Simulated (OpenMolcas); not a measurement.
# Multiconfigurational calculation for Os²⁺

- system: Os²⁺.
- method: state-averaged SS-CASPT2, IPEA shift 0.3, imaginary shift 0.4 hartree, closed shells 5s 5p correlated, active space 6 electrons in the shell 5d, basis ANO-R1, X2C scalar Hamiltonian, spin-orbit coupling by RASSI with atomic mean-field integrals (OpenMolcas)

Input:
```
&GATEWAY
Coord
1

Os 0.0 0.0 0.0
Basis=ANO-R1
Group=XYZ
NoMove
AngMom=0.0 0.0 0.0
AMFI
&SEWARD
&RASSCF
FileOrb=start.orb
Symmetry=1
Spin=5
nActEl=6 0 0
Inactive=15 19
Ras2=5 0
CIRoot=5 5 1
SDav=5
CIMx=300
Iter=120 100
PrWF=0.3
OrbListing=Nothing
MaxOrb=0
Atom
>>> COPY $Project.JobIph JOB001
&RASSCF
FileOrb=start.orb
Symmetry=1
Spin=3
nActEl=6 0 0
Inactive=15 19
Ras2=5 0
CIRoot=45 45 1
SDav=45
CIMx=300
Iter=120 100
PrWF=0.3
OrbListing=Nothing
MaxOrb=0
Atom
CIOnly
>>> COPY $Project.JobIph JOB002
&RASSCF
FileOrb=start.orb
Symmetry=1
Spin=1
nActEl=6 0 0
Inactive=15 19
Ras2=5 0
CIRoot=50 50 1
SDav=50
CIMx=300
Iter=120 100
PrWF=0.3
OrbListing=Nothing
MaxOrb=0
Atom
CIOnly
>>> COPY $Project.JobIph JOB003
&RASSI
NrOfJobIphs=3 5 45 49
1 2 3 4 5
1 2 3 4 5 6 7 8 9 10 11 12 13 14 15 16 17 18 19 20 21 22 23 24 25 26 27
28 29 30 31 32 33 34 35 36 37 38 39 40 41 42 43 44 45
1 2 3 4 5 6 7 8 9 10 11 12 13 14 15 16 17 18 19 20 21 22 23 24 25 26 27
28 29 30 31 32 33 34 35 36 37 38 39 40 41 42 43 44 45 46 47 48 49
IphNames
JOB001
JOB002
JOB003
EJob
SpinOrbit
DIPRint=1.0
SOCoupling=1000.0
Subsets=2
MEES
Property=10
'ANGMOM' 1 'ANGMOM' 2 'ANGMOM' 3 'MLTPL  1' 1 'MLTPL  1' 2 'MLTPL  1' 3
'AMFI' 1 'AMFI' 2 'AMFI' 3 'MLTPL  2' 6
SOProperty=3
'ANGMOM' 1 'ANGMOM' 2 'ANGMOM' 3
>>> COPY JOB001 $Project.JobIph
&CASPT2
Multistate=5 1 2 3 4 5
NoMult
Frozen=14 16
IPEA=0.3
Imaginary=0.4
MaxIter=60
WThr=0.0 0.3 0.05
PrWF=0.5
NoMix
>>> COPY JOB002 $Project.JobIph
&CASPT2
Multistate=45 1 2 3 4 5 6 7 8 9 10 11 12 13 14 15 16 17 18 19 20 21 22
23 24 25 26 27 28 29 30 31 32 33 34 35 36 37 38 39 40 41 42 43 44 45
NoMult
Frozen=14 16
IPEA=0.3
Imaginary=0.4
MaxIter=60
WThr=0.0 0.3 0.05
PrWF=0.5
NoMix
>>> COPY JOB003 $Project.JobIph
&CASPT2
Multistate=49 1 2 3 4 5 6 7 8 9 10 11 12 13 14 15 16 17 18 19 20 21 22
23 24 25 26 27 28 29 30 31 32 33 34 35 36 37 38 39 40 41 42 43 44 45 46
47 48 49
NoMult
Frozen=14 16
IPEA=0.3
Imaginary=0.4
MaxIter=60
WThr=0.0 0.3 0.05
PrWF=0.5
NoMix
```

The file start.orb holds starting orbitals from an earlier step. A driver script formed the levels outside the program, from RASSI's spin-orbit matrix and the CASPT2 energies (for multi-state variants, the effective Hamiltonian), averaged over the components of each term or state. The log and the time are those of the CASPT2 step.

Hardware: 1 thread of Arm Neoverse V1, 24 GiB of memory available, shared host.

Command:
```bash
OMP_NUM_THREADS=1 MOLCAS_MEM=2252 MOLCAS_PROJECT=a pymolcas a.inp > a.log  # once for each step of the input, in one work folder
```

The program's output (extracts):
```
--- CASPT2 ---
Orbital specifications:
      -----------------------

      Symmetry species                           1   2
                                                ag  au
      Frozen orbitals                           14  16
      Inactive orbitals                          1   3
      Active orbitals                            5   0
      Secondary orbitals                         7  10
      Deleted orbitals                           0   0
      Number of basis functions                 27  29
Type of calculation                        SS-CASPT2
      Fock operator                              state-specific
      IPEA shift                                 0.30
      Real shift                                 0.00
      Imaginary shift                            0.40
      The input orbitals will be transformed to quasi-canonical
Reference energy:      -17249.3769908789
      E2 (Non-variational):      -0.2172839911
      Shift correction:          -0.0025169692
      E2 (Variational):          -0.2198009603
      Total energy:          -17249.5967918392
      Residual norm:              0.0000000912
      Reference weight:           0.94951
      Contributions to the CASPT2 correlation energy
      Active & Virtual Only:         -0.0756327648
      One Inactive Excited:          -0.0982839330
      Two Inactive Excited:          -0.0433672933
Reference energy:      -17249.3769908789
      E2 (Non-variational):      -0.2172209357
      Shift correction:          -0.0024387601
      E2 (Variational):          -0.2196596957
      Total energy:          -17249.5966505746
      Residual norm:              0.0000001121
      Reference weight:           0.94961
      Contributions to the CASPT2 correlation energy
      Active & Virtual Only:         -0.0755686081
      One Inactive Excited:          -0.0982849241
      Two Inactive Excited:          -0.0433674035
::    CASPT2 Root  1     Total energy: -17249.59679184
::    CASPT2 Root  2     Total energy: -17249.59665057
::    CASPT2 Root  3     Total energy: -17249.59665486
::    CASPT2 Root  4     Total energy: -17249.59673911
::    CASPT2 Root  5     Total energy: -17249.59670264
--- CASPT2 ---
Orbital specifications:
      -----------------------

      Symmetry species                           1   2
                                                ag  au
      Frozen orbitals                           14  16
      Inactive orbitals                          1   3
      Active orbitals                            5   0
      Secondary orbitals                         7  10
      Deleted orbitals                           0   0
      Number of basis functions                 27  29
Type of calculation                        SS-CASPT2
      Fock operator                              state-specific
      IPEA shift                                 0.30
      Real shift                                 0.00
      Imaginary shift                            0.40
      The input orbitals will be transformed to quasi-canonical
Reference energy:      -17249.3050551652
      E2 (Non-variational):      -0.2186852071
      Shift correction:          -0.0023228111
      E2 (Variational):          -0.2210080182
      Total energy:          -17249.5260631833
      Residual norm:              0.0000000468
      Reference weight:           0.94969
      Contributions to the CASPT2 correlation energy
      Active & Virtual Only:         -0.0742803612
      One Inactive Excited:          -0.1037743322
      Two Inactive Excited:          -0.0406305136
Reference energy:      -17249.3050551652
      E2 (Non-variational):      -0.2188680779
      Shift correction:          -0.0023637628
      E2 (Variational):          -0.2212318408
      Total energy:          -17249.5262870059
      Residual norm:              0.0000000482
      Reference weight:           0.94952
      Contributions to the CASPT2 correlation energy
      Active & Virtual Only:         -0.0744268047
      One Inactive Excited:          -0.1037878831
      Two Inactive Excited:          -0.0406533901
::    CASPT2 Root  1     Total energy: -17249.52606318
::    CASPT2 Root  2     Total energy: -17249.52628701
::    CASPT2 Root  3     Total energy: -17249.52609727
::    CASPT2 Root  4     Total energy: -17249.52609442
::    CASPT2 Root  5     Total energy: -17249.52606819
::    CASPT2 Root  6     Total energy: -17249.52653290
::    CASPT2 Root  7     Total energy: -17249.52611304
::    CASPT2 Root  8     Total energy: -17249.52616738
::    CASPT2 Root  9     Total energy: -17249.52613306
::    CASPT2 Root 10     Total energy: -17249.52613141
::    CASPT2 Root 11     Total energy: -17249.52627166
::    CASPT2 Root 12     Total energy: -17249.52691834
::    CASPT2 Root 13     Total energy: -17249.52691917
::    CASPT2 Root 14     Total energy: -17249.52690845
::    CASPT2 Root 15     Total energy: -17249.52195588
::    CASPT2 Root 16     Total energy: -17249.52184273
::    CASPT2 Root 17     Total energy: -17249.52186767
::    CASPT2 Root 18     Total energy: -17249.52176719
::    CASPT2 Root 19     Total energy: -17249.52167319
::    CASPT2 Root 20     Total energy: -17249.52207464
::    CASPT2 Root 21     Total energy: -17249.52185248
::    CASPT2 Root 22     Total energy: -17249.51322268
::    CASPT2 Root 23     Total energy: -17249.51323723
::    CASPT2 Root 24     Total energy: -17249.51297120
::    CASPT2 Root 25     Total energy: -17249.51319241
::    CASPT2 Root 26     Total energy: -17249.51308995
::    CASPT2 Root 27     Total energy: -17249.51296100
::    CASPT2 Root 28     Total energy: -17249.51293836
::    CASPT2 Root 29     Total energy: -17249.51303358
::    CASPT2 Root 30     Total energy: -17249.51350237
--- CASPT2 ---
Orbital specifications:
      -----------------------

      Symmetry species                           1   2
                                                ag  au
      Frozen orbitals                           14  16
      Inactive orbitals                          1   3
      Active orbitals                            5   0
      Secondary orbitals                         7  10
      Deleted orbitals                           0   0
      Number of basis functions                 27  29
Type of calculation                        SS-CASPT2
      Fock operator                              state-specific
      IPEA shift                                 0.30
      Real shift                                 0.00
      Imaginary shift                            0.40
      The input orbitals will be transformed to quasi-canonical
Reference energy:      -17249.2690873083
      E2 (Non-variational):      -0.2206441887
      Shift correction:          -0.0024170355
      E2 (Variational):          -0.2230612242
      Total energy:          -17249.4921485325
      Residual norm:              0.0000000950
      Reference weight:           0.94882
      Contributions to the CASPT2 correlation energy
      Active & Virtual Only:         -0.0743084338
      One Inactive Excited:          -0.1069785809
      Two Inactive Excited:          -0.0393571741
Reference energy:      -17249.2690873083
      E2 (Non-variational):      -0.2203042603
      Shift correction:          -0.0023890186
      E2 (Variational):          -0.2226932789
      Total energy:          -17249.4917805872
      Residual norm:              0.0000000520
      Reference weight:           0.94905
      Contributions to the CASPT2 correlation energy
      Active & Virtual Only:         -0.0742510475
      One Inactive Excited:          -0.1066844625
      Two Inactive Excited:          -0.0393687503
::    CASPT2 Root  1     Total energy: -17249.49214853
::    CASPT2 Root  2     Total energy: -17249.49178059
::    CASPT2 Root  3     Total energy: -17249.49182974
::    CASPT2 Root  4     Total energy: -17249.49204487
::    CASPT2 Root  5     Total energy: -17249.49178481
::    CASPT2 Root  6     Total energy: -17249.49177806
::    CASPT2 Root  7     Total energy: -17249.49200510
::    CASPT2 Root  8     Total energy: -17249.49194721
::    CASPT2 Root  9     Total energy: -17249.49177034
::    CASPT2 Root 10     Total energy: -17249.49177756
::    CASPT2 Root 11     Total energy: -17249.49204743
::    CASPT2 Root 12     Total energy: -17249.49172614
::    CASPT2 Root 13     Total energy: -17249.49172330
::    CASPT2 Root 14     Total energy: -17249.49348406
::    CASPT2 Root 15     Total energy: -17249.49321495
::    CASPT2 Root 16     Total energy: -17249.49377508
::    CASPT2 Root 17     Total energy: -17249.49379726
::    CASPT2 Root 18     Total energy: -17249.49388184
::    CASPT2 Root 19     Total energy: -17249.49357291
::    CASPT2 Root 20     Total energy: -17249.49409117
::    CASPT2 Root 21     Total energy: -17249.49329131
::    CASPT2 Root 22     Total energy: -17249.49344080
::    CASPT2 Root 23     Total energy: -17249.48551395
::    CASPT2 Root 24     Total energy: -17249.47088935
::    CASPT2 Root 25     Total energy: -17249.47096664
::    CASPT2 Root 26     Total energy: -17249.47112704
::    CASPT2 Root 27     Total energy: -17249.47107680
::    CASPT2 Root 28     Total energy: -17249.47086462
::    CASPT2 Root 29     Total energy: -17249.45255801
::    CASPT2 Root 30     Total energy: -17249.45236490
```

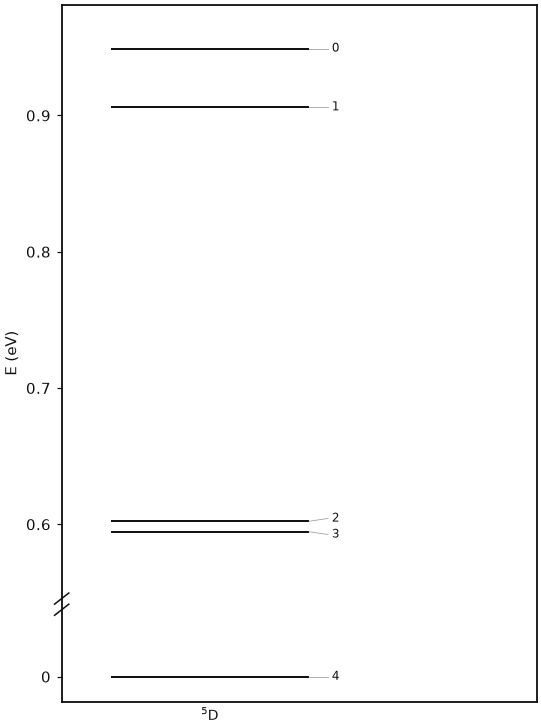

Fig. 1: Level diagram of Os²⁺ (osmium, Z = 76). The lowest level is 5d⁶ ⁵D₄. The first excited level, 5d⁶ ⁵D₃, lies at 0.595 eV. The ground term spreads over 0.949 eV in the order J = 4, 3, 2, 1, 0, an inverted multiplet. All levels drawn have even parity, so no electric dipole line joins them. The leading LS term holds 83 % of a level on average, 86 % of the ground level. The ground level has g = 1.463. Spin-orbit coupling puts the ground level 0.770 eV below the lowest spin-free term.

| Configuration | Level | E (eV) |
| --- | --- | --- |
| 5d⁶ | ⁵D₄ | 0 |
| 5d⁶ | ⁵D₃ | 0.5946 |
| 5d⁶ | ⁵D₂ | 0.6022 |
| 5d⁶ | ⁵D₁ | 0.9061 |
| 5d⁶ | ⁵D₀ | 0.9491 |

Summary:

```tsv
quantity	value
outcome	converged
lowest level	5d⁶ ⁵D₄
first excited level	5d⁶ ⁵D₃, 4,796 cm⁻¹
energy of the lowest spin-free term	−17249.59671 hartree
energy of the lowest spin-orbit level	−17249.62499 hartree
CASPT2 correlation energy	−0.2197 hartree
largest spread among components of a term	192.3 cm⁻¹
lowest reference weight	0.938
wall time	7.9 s
```

Notes:

The components of ¹G, which symmetry makes degenerate, are split by 192 cm⁻¹ in CASPT2, and those of 10 more by over 50 cm⁻¹. This is an artefact; the levels of such states rest on averages and are uncertain by about as much. Limits: only configurations of the active space are included.
